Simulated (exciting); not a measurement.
# Electron–core-hole interaction in the Zr L₃ spectrum of ZrO2, part 3 of 3

Aim: the Zr L₃ absorption edge of ZrO2 with the electron–hole interaction treated explicitly, and what each term of the kernel does.

exciting sodium; X-ray absorption, core-level Bethe-Salpeter equation, exchange and statically screened direct term, Tamm-Dancoff, all-electron LAPW+lo PBEsol.

So far. Step 5 (Independent particles): Maxima (height): 1.9 eV (0.68) and 16.9 eV (0.13). Against the singlet run the r.m.s. difference is 106 %. Moving the earlier curve by +4.8 eV leaves 29 %. The highest maximum lies at 1.9 eV (0.68), against -3.1 eV (1.00). Step 6 (Exchange alone): Maxima (height): 1.9 eV (0.68) and 16.9 eV (0.13). The spectrum is that of the independent-particle run within 1 %.

## 8. Shipped basis

Changed against the first singlet run: added local orbitals (Ha) from 0.9 to none.

input.xml reads:

```
<input>
  <title>ZrO2</title>
  <structure speciespath="." autormt="false" epslat="1.0e-5">
    <crystal>
      <basevect>9.7296328961 0.0000000000 0.0000000000</basevect>
      <basevect>0.0000000000 9.8309222163 0.0000000000</basevect>
      <basevect>-1.6020376284 0.0000000000 9.9308107854</basevect>
    </crystal>
    <species speciesfile="Zr.xml" rmt="2.183">
      <atom coord="0.2762000000 0.4603000000 0.7090000000"/>
      <atom coord="0.7238000000 0.9603000000 0.7910000000"/>
      <atom coord="0.7238000000 0.5397000000 0.2910000000"/>
      <atom coord="0.2762000000 0.0397000000 0.2090000000"/>
    </species>
    <species speciesfile="O.xml" rmt="1.583">
      <atom coord="0.0694000000 0.1685000000 0.8463000000"/>
      <atom coord="0.9306000000 0.6685000000 0.6537000000"/>
      <atom coord="0.9306000000 0.8315000000 0.1537000000"/>
      <atom coord="0.0694000000 0.3315000000 0.3463000000"/>
      <atom coord="0.4490000000 0.7441000000 0.9792000000"/>
      <atom coord="0.5510000000 0.2441000000 0.5208000000"/>
      <atom coord="0.5510000000 0.2559000000 0.0208000000"/>
      <atom coord="0.4490000000 0.7559000000 0.4792000000"/>
    </species>
  </structure>
  <groundstate do="skip" xctype="GGA_PBE_SOL" ngridk="3 3 3" rgkmax="6.5" gmaxvr="14" nempty="8" swidth="0.001" maxscl="100" epsengy="1e-5"/>
  <xs xstype="BSE" ngridk="3 2 2" ngridq="3 2 2" vkloff="0.097 0.273 0.493" rgkmax="6.5" nempty="71" gqmax="3" lmaxapwwf="5" lmaxemat="3" broad="0.02903" tevout="true">
    <energywindow intv="79.288 80.905" points="439"/>
    <screening screentype="full" nempty="103"/>
    <BSE xas="true" xasspecies="1" xasatom="1" xasedge="L3" bsetype="singlet" nstlxas="1 67"/>
    <qpointset>
      <qpoint>0 0 0</qpoint>
    </qpointset>
    <plan>
      <doonly task="xsgeneigvec"/>
      <doonly task="writepmatxs"/>
      <doonly task="scrgeneigvec"/>
      <doonly task="scrwritepmat"/>
      <doonly task="screen"/>
      <doonly task="scrcoulint"/>
    </plan>
  </xs>
</input>
```

input.xml for the exchange start (cutoff and plan only) reads:

```
  gqmax="2"
  <plan>
    <doonly task="exccoulint"/>
  </plan>
```

Run with:

```console
OMP_NUM_THREADS=1 mpirun -n 2 exciting
OMP_NUM_THREADS=1 mpirun -n 2 exciting
```

Numbers of over 12 decimals in the logs are rounded to 6 here.

Log:

```text
| EXCITING SODIUM started for task xsgeneigvec ( 301)                          =
One-shot GS runs for BSE calculations
One-shot GS runs for k+qmt/2 grids
Info(xsgeneigvec): Generating eigenvectors for Q-point      1
Info(xsgeneigvec): Generation of eigenvectors finished
| EXCITING SODIUM started for task writepmatxs ( 320)                          =
Info(writepmatxs): Momentum matrix elements finished
| EXCITING SODIUM started for task scrgeneigvec ( 401)                         =
One-shot GS runs for BSE calculations
One-shot GS runs for k+qmt/2 grids
Info(xsgeneigvec): Generating eigenvectors for Q-point      1
Using screening GS parameters.
Info(xsgeneigvec): Generation of eigenvectors finished
| EXCITING SODIUM started for task scrwritepmat ( 420)                         =
Info(writepmatxs): Momentum matrix elements finished
Info(scrwritepmat): Momentum matrix elements for screening finished
| EXCITING SODIUM started for task screen ( 430)                               =
Info(screenlauncher): Calculating screening for unshifted q-grid.
Info(screenlauncher): Number of q points:       8
Info(screenlauncher): lowest (partially)  unoccupied state:     49
Info(screenlauncher): highest (partially) occupied state  :     48
Info(screenlauncher): number of occupied states considered:   48
Info(screenlauncher): number of unoccupied states considered:  104
Info(screenlauncher): Starting loop over q-points
Info(screenlauncher): Screening for unshifted q-grid finished
Info(screenlauncher): Screening finished
| EXCITING SODIUM started for task scrcoulint ( 440)                           =
Info(scrcoulintlauncher): Setting up screened Coulomb interaction matrix W.
Info(scrcoulintlauncher): Using momentum transfer vectors from list :   1 to  1
Info(scrcoulintlauncher): Calculating screened Coulomb interaction matrix W
Info(scrcoulintlauncher): Momentum transfer list index: iqmt=  1
Info(scrcoulintlauncher): Momentum transfer: vqmtl=   0.000   0.000   0.000
Info(scrcoulintlauncher): Calculating RR block of W
Info(scrcoulint): Inspecting occupations...
Info(setranges_modxs): Number of non-reduced k-points:       12
Info(setranges_modxs): Number of states considered:      120
Info(setranges_modxs): Number of (partially) occupied states:       28
Info(setranges_modxs): Highest (partially) occupied states:       48
Info(setranges_modxs): Number of (partially) unoccupied states:       72
Info(setranges_modxs): Lowest (partially) unoccupied states:       49
Info(scrcoulint): Selecting transitions...
Info(select_transitions): Inspecting transitions in the  band interval:
  lowest occupied state:   7
  highest occupied state:  10
  lowest unoccupied state:  49
  highest unoccupied state: 115
  Opening gap with a scissor of:      0.000/H      0.000/eV
Info(select_transitions): Number of participating transitions:    3216
Info(scrcoulint): Size of file SCCLI will be about     0.083480 GB
Info(scrcoulint): Using q-grid
Info(scrcoulint): Number of reduced q-points:      8
Info(scrcoulint): Number of non-reduced q-points:     12
Info(scrcoulint): Calculating W(G1,G2,qr) fourier coefficients
Info(scrcoulint): Calculating W matrix elements
Info(scrcoulintlauncher): Screened coulomb interaction finished for iqmt=   1
| EXCITING SODIUM started for task exccoulint ( 441)                           =
Info(exccoulintlauncher): Setting up exchange interaction matrix V.
Info(exccoulintlauncher): Using momentum transfer vectors from list :   1 to  1
Info(exccoulintlauncher):Calculating exchange interaction matrix V
Info(exccoulintlauncher): Momentum transfer list index: iqmt=  1
Info(exccoulintlauncher): Momentum transfer: vqmtl=   0.000   0.000   0.000
Info(exccoulintlauncher): Calculating RR block of V
Info(exccoulint): Inspecting occupations...
Info(setranges_modxs): Number of non-reduced k-points:       12
Info(setranges_modxs): Number of states considered:      120
Info(setranges_modxs): Number of (partially) occupied states:       28
Info(setranges_modxs): Highest (partially) occupied states:       48
Info(setranges_modxs): Number of (partially) unoccupied states:       72
Info(setranges_modxs): Lowest (partially) unoccupied states:       49
Info(exccoulint): Selecting transitions...
Info(select_transitions): Inspecting transitions in the  band interval:
  lowest occupied state:   7
  highest occupied state:  10
  lowest unoccupied state:  49
  highest unoccupied state: 115
  Opening gap with a scissor of:      0.000/H      0.000/eV
Info(select_transitions): Number of participating transitions:    3216
Info(exccoulint): Size of file EXCLI will be about     0.083480 GB
```

Wall time 16 min (2 MPI ranks of Arm Neoverse V1, shared host).

The run was cut off at its time limit.

## 9. From independent particles to the full kernel

| level | curve passes 0.15 (eV) | highest maximum (eV) | its height |
| --- | --- | --- | --- |
| IP | -0.7 | 1.9 | 0.68 |
| RPA | -0.7 | 1.9 | 0.68 |
| singlet | -5.2 | -3.1 | 1.00 |

```
E (eV)    IP   RPA  singlet
  -9.0  0.01  0.01     0.03
  -8.0  0.01  0.01     0.04
  -7.0  0.01  0.01     0.06
  -6.0  0.02  0.02     0.09
  -5.0  0.02  0.02     0.18
  -4.0  0.03  0.03     0.48
  -3.0  0.04  0.04     1.00
  -2.0  0.06  0.06     0.88
  -1.0  0.12  0.12     0.92
   0.0  0.29  0.29     0.52
   1.0  0.58  0.58     0.28
   2.0  0.68  0.68     0.17
   3.0  0.64  0.64     0.12
   4.0  0.60  0.60     0.09
   5.0  0.53  0.53     0.07
   6.0  0.37  0.37     0.06
   7.0  0.21  0.21     0.06
   8.0  0.14  0.14     0.06
   9.0  0.11  0.11     0.07
  10.0  0.11  0.11     0.07
  11.0  0.10  0.10     0.07
  12.0  0.11  0.11     0.07
  13.0  0.11  0.11     0.08
  14.0  0.11  0.11     0.09
  15.0  0.12  0.12     0.08
  16.0  0.12  0.12     0.08
  17.0  0.13  0.13     0.07
  18.0  0.12  0.12     0.07
  19.0  0.11  0.11     0.06
  20.0  0.11  0.11     0.06
  21.0  0.10  0.10     0.06
  22.0  0.10  0.10     0.06
```

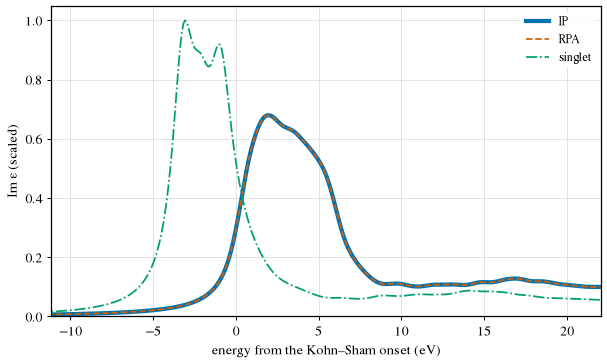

The spectrum at each level.

## 10. What came out

```json
{
  "absorber and edge": "Zr L₃, atom 1",
  "surroundings": "2 O at 2.05 Å, 3 O at 2.15 Å, 1 O at 2.24 Å and 1 O at 2.27 Å (7-fold, site symmetry 1)",
  "first bright state": "-3.25 eV from the Kohn–Sham onset, on this mesh",
  "highest maximum": "-3.1 eV",
  "cost of the BSE run": "28 min on 2 MPI ranks of Arm Neoverse V1, shared host; the last task ran on as many threads"
}
```

Is a core exciton bound? Yes on this mesh: the first bright state (over 5 % of the brightest) lies at -3.25 eV from the Kohn–Sham onset. Exchange alone changes the independent-particle spectrum by 0.1 % r.m.s. A mesh of 12 points doesn't converge binding energies, and fine structure above the first lines is partly noise of the mesh. Exchange and the short-range direct term aren't converged in the kernel cutoff. The zero comes from the shifted mesh, which comes near the band minimum without meeting it. The conduction states carry no spin here, so the exchange coupling to the spinor core hole is only partly held. This core level is treated alone, with no coupling to its spin–orbit partner. The Kohn–Sham onset, 2169 eV, is no photon energy (tabulated edge of the element: 2223 eV): the scale needs a rigid shift. Bands and screening come from semilocal DFT, whose small gap overscreens. Vibrations and energy-dependent lifetimes are left out. The structure is a published determination, not relaxed.

[Banner, clock and machine lines of the logs are left out without a mark of their own.]

[Logs are printed without paths, hosts, clocks, repeated set-up lines and the standing remarks that a program may print on its own settings, such as how far it seeks lower states.]

[Hosts, paths, dates, database ids (printed as entryN), source tags and the programs' standing remarks are cut or masked in the printed files.]
